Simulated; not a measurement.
Run report: MgO₂, single-point calculation

The run: single-point calculation of MgO₂ (P-1, 3 atoms in the cell). Method and program: DFT PBE, scalar-relativistic, plane waves, PAW, PAW set soft_1, no spin polarisation.

The structure derives from a Materials Project entry. Figures and captions count atoms from 1; the log counts them from 0 in places.

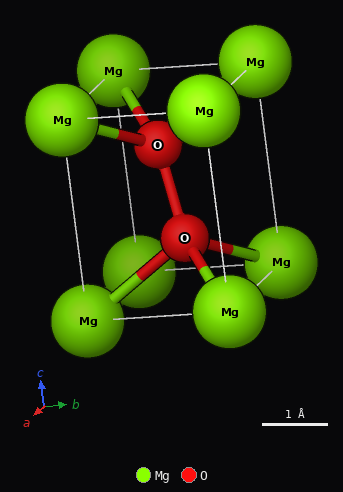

**Figure 1.** The structure as given in the input (ball-and-stick view of the reduced cell, seen slightly off an axis). Near neighbours in the crystal (not all of them lie inside the picture): Mg has 6 O at 1.99 to 2.17 Å; O has 3 Mg at 1.99 to 2.17 Å and 1 O at 1.51 Å.

## Results in brief

```csv
quantity,value
outcome,converged
space group (tolerance 0.01 Å),P-1 (2)
electrons treated,22
free energy,−3058.4744 eV
Fermi energy,7.512 eV
gap on the k-point mesh,1.97 eV
pressure,−0.30 GPa
largest force (length of the vector),1.110 eV/Å
hardware,"1 thread of Intel Xeon @ 2.50GHz (Skylake/Cascade Lake), 64 GiB of memory available, shared host"
wall time,43 s
peak memory,0.73 GiB
```

## Input file
```yaml
crystal:
  lattice:
    - [1.6032181857, 0.9256184511, 3.4865329074]
    - [-1.6032181857, 0.9256184511, 3.4865329074]
    - [0.0, -1.8512369021, 3.4865329074]
  atoms:
    - { symbol: Mg, position: [0.0, 0.0, 0.0] }
    - { symbol: O, position: [0.4087346234, 0.4742278924, 0.4036687014] }
    - { symbol: O, position: [0.5912653766, 0.5257721076, 0.5963312986] }
basis:
  ecutwfc: 520.0
kpoints:
  mp_grid: { grid: [12, 12, 12] }
hamiltonian:
  xc: pbe
  pseudopotentials: { kind: paw, paw: { folder: soft_1 } }
scf:
  occupations: { method: gaussian, width: 0.05 }
output:
  forces: true
  stress: true
  eigenvalues: true
  write_density: true
  write_potential: true
  elf: true
  volumetric_format: npy
```

Run as:
```bash
dft run input.yaml --threads 1 --pin off --max-ram 2048MiB --backend cpu --events-out ev --progress --plain --runs-dir out
```

## What the program printed
```
Engine: dft, x86_64-unknown-linux-gnu
Pseudopotentials: kind: paw
Pseudopotential: Mg, paw, valence charge 10, recommended cutoff 420 eV (normal), [file]
Pseudopotential: O, paw, valence charge 6, recommended cutoff 420 eV (normal), [file]
Functional definition: PBE
  parameter kappa = 0.804
  parameter beta = 0.06672455060314922
  exchange = pbe_x(kappa = kappa, mu = beta*pi^2/3)
  correlation = pbe_c(beta = beta)
Crystal: 3 atoms, lattice volume = 31.043 Å³
Basis set: ecut = 520 eV, 811 PW (Γ), exchange–correlation on 60×60×60 points (8 copies of the dense FFT grid, shifted against one another)
Bands: 15, of which v1, the nominal top of the filled ones, is band 11 counted from 1 (10 counted from 0)
Symmetry: 2 space group operations
Space group: P-1 (ITA 2), of the structure as read, at distance tolerance 3.1e-5 Å
k-points: 868 of 1728
Non-local potential: Mg, projectors of the file, l = 0: 3, l = 1: 2, l = 2: 1
Non-local potential: O, projectors of the file, l = 0: 2, l = 1: 2, l = 2: 1
PAW form: soft (Blöchl's): semilocal exchange-correlation on the pseudo side does not see the compensation charge
PAW one-centre angular grid: Mg, 110 points (default); XC on 64 Gauss nodes
PAW one-centre angular grid: O, 110 points (default); XC on 64 Gauss nodes
Initial density: superposition of atomic densities (chi_scale 0.1, normalization cell, long waves kept (reshape's long-wave potential 0.01 eV rms))
Initial wavefunctions: pseudopotential atomic-orbital guess
Functional: x = pbe(κ = 0.804, μ = 0.2195149727645171), c = pbe(β = 0.06672455060314922)
SCF iter   1: F=—  HF=-3059.634424 eV  |F-HF|=—  |Δ(HF+E_count)|=         —  Δρ=1.34e-1  dr2=3.28e0  ethr=3.10e-3  ⟨swp⟩=6.0  Hψ=77098  notcnv=0
preconditioner: auto → none  [insulator: Δε(μ)=2.379 eV  Ē_g=15.847 eV  σ=0.050 eV  W_gap=1.00  n_scr=14 (ndim 8)  ℏωp=24.9 eV  f_vac=0.000  D(μ)=0.00/eV (n_scr^D=0)  ε∞_Penn≈3.5]
SCF iter   2: F=—  HF=-3058.512073 eV  |F-HF|=—  |Δ(HF+E_count)|=    1.12e0  Δρ=5.32e-2  dr2=3.36e-1  ethr=3.10e-3  ⟨swp⟩=3.0  Hψ=34467  notcnv=0
SCF iter   3: F=—  HF=-3058.469054 eV  |F-HF|=—  |Δ(HF+E_count)|=   4.30e-2  Δρ=1.19e-2  dr2=1.50e-2  ethr=1.53e-3  ⟨swp⟩=3.0  Hψ=24414  notcnv=0  defer=2
SCF iter   4: F=—  HF=-3058.474212 eV  |F-HF|=—  |Δ(HF+E_count)|=   5.16e-3  Δρ=1.03e-3  dr2=2.47e-4  ethr=6.83e-5  ⟨swp⟩=2.0  Hψ=30968  notcnv=0
SCF iter   5: F=—  HF=-3058.474417 eV  |F-HF|=—  |Δ(HF+E_count)|=   2.04e-4  Δρ=2.77e-4  dr2=1.54e-5  ethr=1.12e-6  ⟨swp⟩=2.3  Hψ=18270  notcnv=0
SCF iter   6: F=—  HF=-3058.474431 eV  |F-HF|=—  |Δ(HF+E_count)|=   1.42e-5  Δρ=2.54e-5  dr2=5.90e-8  ethr=4.55e-10  ⟨swp⟩=8.9  Hψ=110484  notcnv=0
SCF iter   7: F=-3058.474431 eV  HF=-3058.474431 eV  |F-HF|=7.14e-9  |Δ(HF+E_count)|=   6.18e-8  Δρ=7.30e-6  dr2=9.98e-9  ethr=2.68e-10  ⟨swp⟩=6.0  Hψ=81666  notcnv=0
SCF 1 converged in 7 iterations: F = -3058.474431 eV  dr2 = 9.98e-9
  greatest PAW one-centre occupation: 1.000 electrons in one spin orbital (limit 2), on the Mg atom at site 0 (counted from 0), in its partial waves of l = 0
```

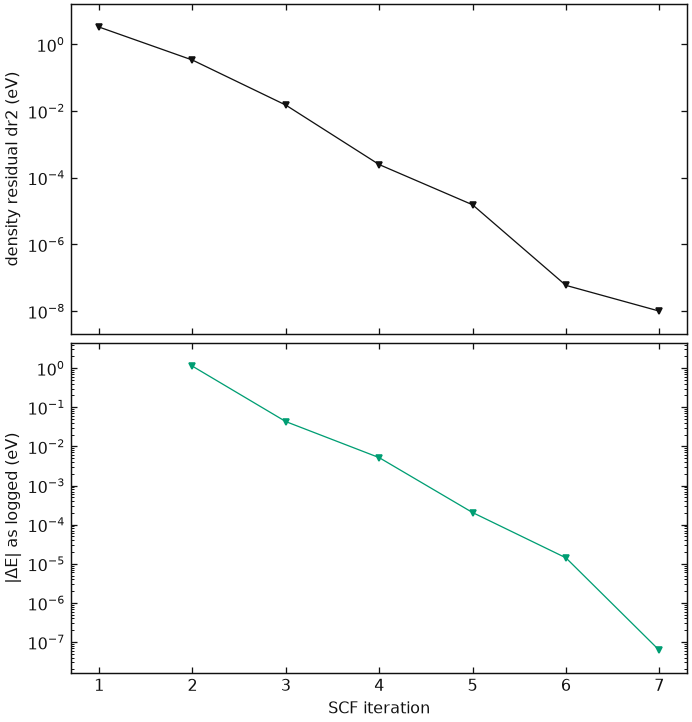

**Figure 2.** Convergence of the self-consistent field: density residual dr2 and size of the energy change against the SCF iteration. The residual falls at every step.

```
SCF converged after 7 iterations
Free energy (F): -3058.474431 eV
Harris-Foulkes:  -3058.474431 eV  (|F-HF|=7.14e-9)
Internal energy: -3058.474431 eV  (E = F + TS)
E sigma→0 (E₀):  -3058.474431 eV
Fermi energy:    7.512022 eV
--- Per-component energies (eV) ---
  E_band       = -355.417814
  E_kinetic    = 407.179668
  E_local      = -2227.979217  (includes V_loc(G=0)·N_el)
  E_nonlocal   = 299.895002
  E_hartree    = 755.463892
  E_xc         = -170.083873
  E_vxc        = -217.348343  (∫ρ·V_xc dr)
  E_paw        = -625.085406  (= ΣΔE_a)
  E_vpaw       = -128.091318  (= ΣTr[D̂ρ^β])
  E_aug_tail   = 0.000387  (compensation charges beyond the density's cutoff)
  E_ewald      = -1497.864885
  E_smearing   = -0.000000  (= −TS)
  E_closure    = -0.000000  (closes the sum)
  Σ components = -3058.474431   (vs F -3058.474431, Δ=0.00e0)
--- Forces (eV/Å), atoms counted from 1 ---
  atom   1  Mg     0.00000000     0.00000000     0.00000000
  atom   2  O      0.84074959    -0.51888094     0.50603210
  atom   3  O     -0.84074959     0.51888094    -0.50603210
  max |Σ_I F_I| component: 0.00e0 eV/Å
--- Stress (GPa, compression-positive) ---
        3.696923      -3.939402       3.587434
       -3.939400      -1.500095      -2.094746
        3.587443      -2.094752      -3.091493
  P = ⅓ Tr σ = -0.2982 GPa (-2.982 kbar)
--- Band table (eV; the first three rows and the last of 868) ---
  k-point 0: bands = ["-67.1796", "-33.9507", "-33.9209", "-33.9207", "-14.7669", "-8.2827", "-1.1950", "2.9964", "3.2776", "5.4265", "5.5294", "11.0303", "11.0605", "18.3165", "20.4727"]
  k-point 1: bands = ["-67.1794", "-33.9505", "-33.9228", "-33.9213", "-14.7317", "-8.3132", "-1.1299", "2.9238", "3.1387", "5.3780", "5.4871", "10.9337", "11.3918", "18.3634", "20.4422"]
  k-point 2: bands = ["-67.1790", "-33.9503", "-33.9285", "-33.9223", "-14.6337", "-8.3968", "-0.9499", "2.5355", "2.9833", "5.2373", "5.4037", "10.8202", "12.0975", "18.4908", "19.4786"]
  k-point 867: bands = ["-67.1795", "-33.9541", "-33.9215", "-33.9208", "-14.2265", "-9.9081", "1.5119", "2.5875", "2.6361", "5.9000", "6.5286", "8.4954", "11.7685", "15.5673", "20.1762"]
```

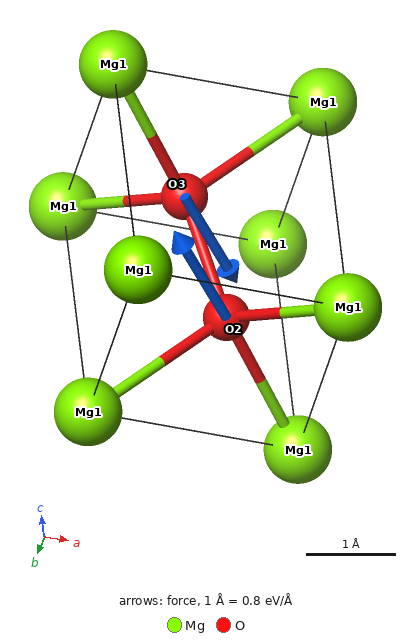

**Figure 3.** Forces on the atoms as blue arrows (ball-and-stick view of the reduced cell, seen at an oblique angle; atoms are numbered from 1 in the order of the input). The largest act on O2, O3 (1.11 eV/Å). The geometry is not a stationary point of this energy.

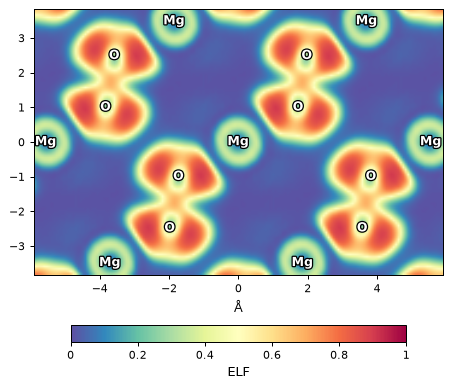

**Figure 4.** ELF on the (010) plane of the conventional cell. Atoms in the plane: Mg and O. O–O (1.51 Å): the ELF peaks at about 0.70 between the atoms. Mg–O (1.99 Å): the ELF is about 0.35 at the midpoint. In a PAW calculation such maps are meaningful between the atoms, not at the nuclei.

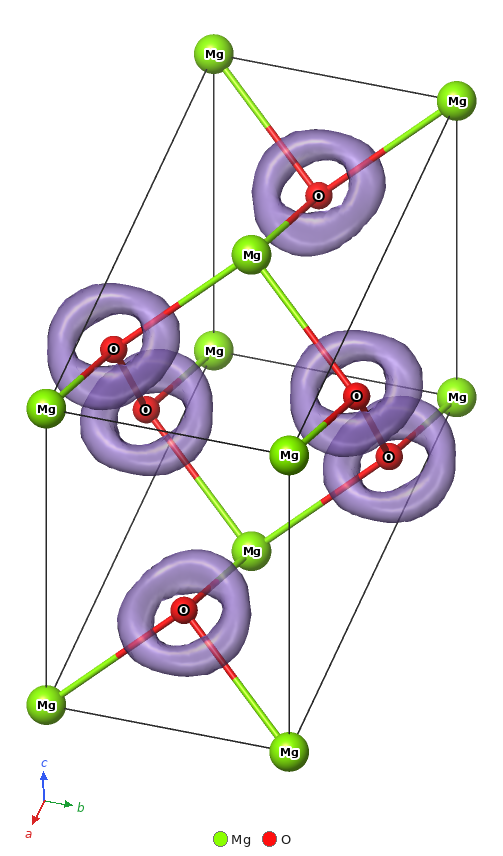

**Figure 5.** Isosurface of the electron localisation function at 0.85 (purple), seen at an oblique angle. Core shells and regions of very low density are left out. Sticks mark near contacts. The outline is the cell set on symmetry axes. Profiles from the grid: O–O (1.51 Å): the ELF peaks at about 0.70 between the atoms. Mg–O (1.99 Å): the ELF is about 0.35 at the midpoint.
